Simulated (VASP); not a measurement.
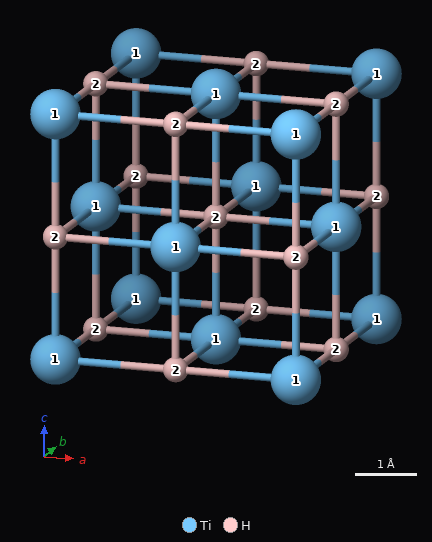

*The input geometry (ball-and-stick view of the cell 4 times as large as that of the calculation, set on its symmetry axes, seen slightly off an axis; atoms are numbered from 1 in the order of the input).*

# TiH: optical-spectrum calculation (part 1 of 3)

TiH (2 atoms in the cell), computed with Kohn-Sham DFT of a periodic cell, vdW-DF2, VASP PAW PBE potentials, gw, no spin polarisation (VASP 6.6.1).

The structure derives from a Materials Project entry.

**INCAR**
```
SYSTEM = TiH
  AGGAC = 0.0
  ALGO = Normal
  CSHIFT = 0.1
  EDIFF = 1E-6
  ENCUT = 600
  GGA = ML
  ISIF = 2
  ISMEAR = 0
  LASPH = .TRUE.
  LCHARG = .FALSE.
  LOPTICS = .TRUE.
  LREAL = .FALSE.
  LUSE_VDW = .TRUE.
  LWAVE = .FALSE.
  NBANDS = 38
  NEDOS = 2000
  NELM = 80
  PREC = Accurate
  SIGMA = 0.1
  ZAB_VDW = -1.8867
```

**KPOINTS**
```
k-points
0
G
  11 11 11
  0 0 0
```

**POSCAR**
```
TiH
2.9553
    0.000000000000      0.707101553142      0.707101553142
    0.707101553142      0.000000000000      0.707101553142
    0.707101553142      0.707101553142      0.000000000000
Ti H
1 1
Direct
    0.0000000000      0.0000000000      0.0000000000
    0.5000000000      0.5000000000      0.5000000000
```

Hardware: 1 thread of Intel Xeon @ 2.50GHz (Skylake/Cascade Lake), 96 GiB of memory available, shared host.

Launch command:
```bash
cat potpaw_PBE.64/Ti_sv_GW/POTCAR potpaw_PBE.64/H_GW/POTCAR > POTCAR
mpirun -np 1 vasp_std > vasp.out
```

**OSZICAR**
```
N       E                     dE             d eps       ncg     rms          rms(c)
DAV:   1     0.128779513815E+03    0.12878E+03   -0.59888E+03  7272   0.440E+02
DAV:   2    -0.851028731503E+01   -0.13729E+03   -0.12248E+03  6432   0.193E+02
DAV:   3    -0.130557064548E+02   -0.45454E+01   -0.45083E+01  6752   0.372E+01
DAV:   4    -0.130788673968E+02   -0.23161E-01   -0.23155E-01  6292   0.220E+00
DAV:   5    -0.130796180819E+02   -0.75069E-03   -0.75066E-03  5376   0.344E-01    0.815E+00
DAV:   6    -0.107352929932E+02    0.23443E+01   -0.55789E-01  6792   0.160E+01    0.261E+00
DAV:   7    -0.106616510690E+02    0.73642E-01   -0.11190E-01  6988   0.189E+00    0.148E+00
DAV:   8    -0.106594566163E+02    0.21945E-02   -0.34755E-02  6490   0.199E+00    0.267E-01
DAV:   9    -0.106608107529E+02   -0.13541E-02   -0.22610E-03  6852   0.952E-01    0.230E-01
DAV:  10    -0.106597140686E+02    0.10967E-02   -0.65078E-04  6138   0.588E-01    0.223E-02
DAV:  11    -0.106597262393E+02   -0.12171E-04   -0.98954E-05  6712   0.895E-02    0.103E-02
DAV:  12    -0.106597224993E+02    0.37401E-05   -0.22413E-06  6974   0.171E-02    0.189E-03
DAV:  13    -0.106597221297E+02    0.36960E-06   -0.13103E-07  3040   0.508E-03
   1 F= -.10659722E+02 E0= -.10652601E+02  d E =-.142416E-01
 imaginary and real dielectric function
```

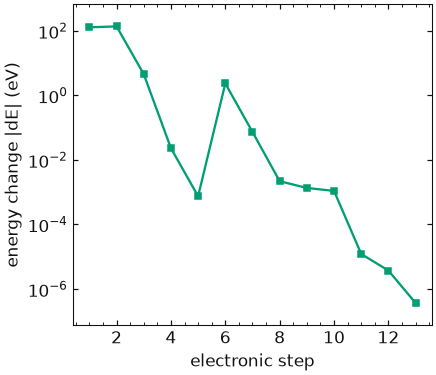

*Convergence of the self-consistent field: energy change |dE| against the electronic step.*

It takes 13 electronic steps. The density is held fixed in the first few steps, and dE rises again when its update begins.

**Parts of OUTCAR**
```
SYSTEM = TiH
   EDIFF = 1E-6
   ENCUT = 600
   GGA = ML
   ISIF = 2
   ISMEAR = 0
   LASPH = .TRUE.
   LREAL = .FALSE.
   NELM = 80
   PREC = Accurate

 ion  position               nearest neighbor table
   1  0.000  0.000  0.000-
   2  0.500  0.500  0.500-

  LATTYP: Found a face centered cubic cell.
 ALAT       =     4.1793944400

  Lattice vectors:

 A1 = (   0.0000000000,   2.0896972200,   2.0896972200)
 A2 = (   2.0896972200,   0.0000000000,   2.0896972200)
 A3 = (   2.0896972200,   2.0896972200,   0.0000000000)

Analysis of symmetry for initial positions (statically):
=====================================================================
 Subroutine PRICEL returns:
 Original cell was already a primitive cell.

 Routine SETGRP: Setting up the symmetry group for a
 face centered cubic supercell.

 Subroutine GETGRP returns: Found 48 space group operations
 (whereof 48 operations were pure point group operations)
 out of a pool of 48 trial point group operations.

The static configuration has the point symmetry O_h .

Analysis of symmetry for dynamics (positions and initial velocities):
=====================================================================
 Subroutine PRICEL returns:
 Original cell was already a primitive cell.

 Routine SETGRP: Setting up the symmetry group for a
 face centered cubic supercell.

 Subroutine GETGRP returns: Found 48 space group operations
 (whereof 48 operations were pure point group operations)
 out of a pool of 48 trial point group operations.

The dynamic configuration has the point symmetry O_h .

 Subroutine INISYM returns: Found 48 space group operations
 (whereof 48 operations are pure point group operations),
 and found     1 'primitive' translations

----------------------------------------------------------------------------------------

                                     Primitive cell

  volume of cell :      18.2507

  direct lattice vectors                    reciprocal lattice vectors
     0.000000000  2.089697220  2.089697220    -0.239269113  0.239269113  0.239269113
     2.089697220  0.000000000  2.089697220     0.239269113 -0.239269113  0.239269113
     2.089697220  2.089697220  0.000000000     0.239269113  0.239269113 -0.239269113

  length of vectors
     2.955278150  2.955278150  2.955278150     0.414426260  0.414426260  0.414426260

  position of ions in fractional coordinates (direct lattice)
     0.000000000  0.000000000  0.000000000
     0.500000000  0.500000000  0.500000000

  ion indices of the primitive-cell ions
   primitive index   ion index
                 1           1
                 2           2

----------------------------------------------------------------------------------------

 KPOINTS: k-points

Automatic generation of k-mesh.
 Grid dimensions read from file:
 generate k-points for:   11   11   11

 Generating k-lattice:

  Cartesian coordinates                     Fractional coordinates (reciprocal lattice)
    -0.021751738  0.021751738  0.021751738     0.090909091  0.000000000  0.000000000
     0.021751738 -0.021751738  0.021751738     0.000000000  0.090909091  0.000000000
     0.021751738  0.021751738 -0.021751738     0.000000000  0.000000000  0.090909091

  Length of vectors
     0.037675115  0.037675115  0.037675115

  Shift w.r.t. Gamma in fractional coordinates (k-lattice)
     0.000000000  0.000000000  0.000000000

 Subroutine IBZKPT returns following result:
 ===========================================

 Found     56 irreducible k-points:

 Following reciprocal coordinates:
            Coordinates               Weight
  0.000000  0.000000  0.000000      1.000000
  0.090909  0.000000  0.000000      8.000000
  0.181818  0.000000  0.000000      8.000000
  0.272727  0.000000  0.000000      8.000000
  0.363636  0.000000  0.000000      8.000000
  0.454545  0.000000  0.000000      8.000000
  0.090909  0.090909  0.000000      6.000000
  0.181818  0.090909  0.000000     24.000000
  0.272727  0.090909  0.000000     24.000000
  0.363636  0.090909  0.000000     24.000000
  0.454545  0.090909  0.000000     24.000000
 -0.454545  0.090909  0.000000     24.000000
 -0.363636  0.090909  0.000000     24.000000
 -0.272727  0.090909  0.000000     24.000000
 -0.181818  0.090909  0.000000     24.000000
 -0.090909  0.090909  0.000000     12.000000
  0.181818  0.181818  0.000000      6.000000
  0.272727  0.181818  0.000000     24.000000
  0.363636  0.181818  0.000000     24.000000
  0.454545  0.181818  0.000000     24.000000
 -0.454545  0.181818  0.000000     24.000000
 -0.363636  0.181818  0.000000     24.000000
 -0.272727  0.181818  0.000000     24.000000
 -0.181818  0.181818  0.000000     12.000000
 [... further k-points ...]
   k-points           NKPTS =     56   k-points in BZ     NKDIM =     56   number of bands    NBANDS=     38
   number of dos      NEDOS =   2000   number of ions     NIONS =      2
   total plane-waves  NPLWV =  13824
   dimension x,y,z NGX =    24 NGY =   24 NGZ =   24
   dimension x,y,z NGXF=    48 NGYF=   48 NGZF=   48
   ions per type =               1   1
   NGX,Y,Z   is equivalent  to a cutoff of  13.50, 13.50, 13.50 a.u.
   NGXF,Y,Z  is equivalent  to a cutoff of  27.00, 27.00, 27.00 a.u.
 SYSTEM =  TiH
   PREC   = accura    normal or accurate (medium, high low for compatibility)
   ISTART =      0    job   : 0-new  1-cont  2-samecut
   ICHARG =      2    charge: 1-file 2-atom 10-const
   ISPIN  =      1    spin polarized calculation?
   LNONCOLLINEAR =      F non collinear calculations
   LSORBIT =      F    spin-orbit coupling
   LASPH  =      T    aspherical Exc in radial PAW
   ENCUT  =  600.0 eV  44.10 Ry    6.64 a.u.   5.90  5.90  5.90*2*pi/ulx,y,z
   NELM   =     80;   NELMIN=  2; NELMDL= -5     # of ELM steps
   EDIFF  = 0.1E-05   stopping-criterion for ELM
   LREAL  =      F    real-space projection
   EDIFFG = 0.1E-04   stopping-criterion for IOM
   NSW    =      0    number of steps for IOM
   IBRION =     -1    ionic relax: 0-MD 1-quasi-New 2-CG
   NFREE  =      0    steps in history (QN), initial steepest desc. (CG)
   ISIF   =      2    stress and relaxation
   ISYM   =      2    0-nonsym 1-usesym 2-fastsym
   POTIM  = 0.5000    time-step for ionic-motion
   TEBEG  =    0.0;   TEEND  =   0.0 temperature during run
   PSTRESS=    0.0 pullay stress
   NELECT =      13.0000    total number of electrons
   NUPDOWN=      -1.0000    fix difference up-down
   EMIN   =  10.00;   EMAX   =-10.00  energy-range for DOS
   EFERMI =   0.00;   METHOD = LEGACY
   ISMEAR =     0;   SIGMA  =   0.10  broadening in eV -4-tet -1-fermi 0-gaus
   EFERMI_NEDOS =   21; number of points for ismear=-14 and -15
   IALGO  =     38    algorithm
   IMIX   =      4    mixing-type and parameters
     AMIX     =   0.40;   BMIX     =  1.00
     AMIX_MAG =   1.60;   BMIX_MAG =  1.00
  volume/ion in A,a.u.               =       9.13        61.58
  Fermi-wavevector in a.u.,A,eV,Ry     =   1.462051  2.762876 29.083729  2.137594
  Thomas-Fermi vector in A             =   2.578310
   LORBIT       =      0    0 simple, 1 ext, 2 COOP (PROOUT), +10 PAW based schemes
   GGA     = ML    functional components
   LHFCALC =     F    Hartree Fock is set to
   AEXX    =    0.0000 exact exchange contribution
   IVDW_NL    =     1    kernel type
   BPARAM     = 6.3000
   IVDW    =     0    specifies the selected vdW correction
   LEPSILON=     F    determine dielectric tensor
   LRPA    =     F    only Hartree local field effects (RPA)
 non-spin polarized calculation
 Gauss-broadening in eV      SIGMA  =   0.10
  energy-cutoff  :      600.00
  volume of cell :       18.25
 maximum number of plane-waves:       620
   NGX = 11   NGY = 11   NGZ = 11

 number of electron      13.0000001 magnetization

 Free energy of the ion-electron system (eV)
  ---------------------------------------------------
  ext. energy  EPLUGINS =         0.00000000
  ---------------------------------------------------
  free energy    TOTEN  =       -10.65972213 eV

  energy without entropy =      -10.64548052  energy(sigma->0) =      -10.65260132

 E-fermi :   8.8346     XC(G=0): -11.6903     alpha+bet :-18.2854

 val. band max:        8.8333604320   @ k =   0.3636   0.2727   0.0909
 cond. band min:       8.8421902048   @ k =  -0.4545   0.3636   0.0909
 fundamental gap:      0.0088297728
 Fermi energy:         8.8346060520

 k-point     1 :       0.0000    0.0000    0.0000
  band No.  band energies     occupation
      1     -48.0102      2.00000
      2     -23.9459      2.00000
      3     -23.9459      2.00000
      4     -23.9459      2.00000
      5      -0.6606      2.00000
      6       9.3791      0.00000
      7       9.3791      0.00000
      8       9.3791      0.00000
      9      11.0099      0.00000
     10      11.0099      0.00000
     11      18.6192      0.00000
     12      23.4343      0.00000
     13      25.5358      0.00000
     14      25.5358      0.00000
     15      25.5358      0.00000
     16      32.0823      0.00000
     17      32.0823      0.00000
     18      32.0823      0.00000

 k-point     2 :       0.0909    0.0000    0.0000
  band No.  band energies     occupation
      1     -48.0019      2.00000
      2     -23.9957      2.00000
      3     -23.9516      2.00000
      4     -23.9516      2.00000
      5      -0.4353      2.00000
      6       9.2092      0.00000
      7       9.4649      0.00000
      8       9.4649      0.00000
      9      10.9364      0.00000
     10      10.9364      0.00000
     11      17.8897      0.00000
     12      23.5829      0.00000
     13      25.7664      0.00000
     14      25.7664      0.00000
     15      26.0918      0.00000
     16      31.9456      0.00000
     17      31.9456      0.00000
     18      32.2554      0.00000

 k-point     3 :       0.1818    0.0000    0.0000
  band No.  band energies     occupation
      1     -47.9796      2.00000
      2     -24.1301      2.00000
      3     -23.9674      2.00000
      4     -23.9674      2.00000
      5       0.2083      2.00000
      6       8.7197      1.89588
      7       9.6057      0.00000
      8       9.6057      0.00000
      9      10.8642      0.00000
     10      10.8642      0.00000
     11      16.5642      0.00000
     12      23.2894      0.00000
     13      26.3310      0.00000
     14      26.3310      0.00000
     15      27.1249      0.00000
     16      31.2593      0.00000
     17      31.2593      0.00000
     18      33.6407      0.00000

 k-point     4 :       0.2727    0.0000    0.0000
  band No.  band energies     occupation
      1     -47.9502      2.00000
      2     -24.3034      2.00000
      3     -23.9884      2.00000
      4     -23.9884      2.00000
      5       1.1789      2.00000
      6       7.9416      2.00000
      7       9.5313      0.00000
      8       9.5313      0.00000
      9      11.1091      0.00000
     10      11.1091      0.00000
     11      15.5996      0.00000
     12      21.7669      0.00000
     13      26.9165      0.00000
     14      26.9165      0.00000
     15      28.8909      0.00000
     16      29.9584      0.00000
     17      29.9584      0.00000
     18      35.9427      0.00000

 k-point     5 :       0.3636    0.0000    0.0000
  band No.  band energies     occupation
      1     -47.9230      2.00000
      2     -24.4584      2.00000
      3     -24.0075      2.00000
      4     -24.0075      2.00000
      5       2.3294      2.00000
      6       6.9389      2.00000
      7       9.3105      0.00000
      8       9.3105      0.00000
      9      11.5749      0.00000
     10      11.5749      0.00000
     11      15.3696      0.00000
     12      19.7775      0.00000
     13      27.1208      0.00000
     14      27.1208      0.00000
     15      28.8676      0.00000
     16      28.8676      0.00000
     17      31.2471      0.00000
     18      37.2089      0.00000

 [... the levels of 18 k-points are left out ...]

 k-point    24 :      -0.1818    0.1818    0.0000
  band No.  band energies     occupation
      1     -47.9404      2.00000
      2     -24.2864      2.00000
      3     -24.0806      2.00000
      4     -23.9820      2.00000
      5       1.3993      2.00000
      6       8.3031      2.00000
      7       8.6959      1.95012
      8      10.1062      0.00000
      9      10.2282      0.00000
     10      11.8189      0.00000
     11      15.9695      0.00000
     12      21.4095      0.00000
     13      24.6025      0.00000
     14      27.0428      0.00000
     15      27.8372      0.00000
     16      32.1409      0.00000
     17      32.8806      0.00000
     18      33.6584      0.00000

 [... further k-points ...]

 [bands above 18 left out]

------------------------ aborting loop because EDIFF is reached ----------------------------------------

  FORCE on cell =-STRESS in cart. coord.  units (eV):
  Direction    XX          YY          ZZ          XY          YZ          ZX
  --------------------------------------------------------------------------------------
  -------------------------------------------------------------------------------------
  Total        0.5682404      0.5682404      0.5682404     -0.0000000     -0.0000000      0.0000000
  in kB       49.8841486     49.8841486     49.8841486     -0.0000000     -0.0000000      0.0000000
  external PRESSURE =      49.8841486 kB  Pullay stress =       0.0000000 kB

 VOLUME and BASIS-vectors are now :
 -----------------------------------------------------------------------------
  energy-cutoff  :      600.00
  volume of cell :       18.25
      direct lattice vectors                 reciprocal lattice vectors
     0.000000000  2.089697220  2.089697220    -0.239269113  0.239269113  0.239269113
     2.089697220  0.000000000  2.089697220     0.239269113 -0.239269113  0.239269113
     2.089697220  2.089697220  0.000000000     0.239269113  0.239269113 -0.239269113

 POSITION                                       TOTAL-FORCE (eV/Angst)
 -----------------------------------------------------------------------------------
      0.00000      0.00000      0.00000         0.000000      0.000000     -0.000000
      2.08970      2.08970      2.08970         0.000000     -0.000000      0.000000
 -----------------------------------------------------------------------------------
    total drift:                                0.000000     -0.000000     -0.000000
```

Run time: the VASP run behind this (2 atoms in its input) took 82 s of wall time on one MPI rank of Intel Xeon Platinum 8259CL (Skylake/Cascade Lake). The machine was shared with other jobs.
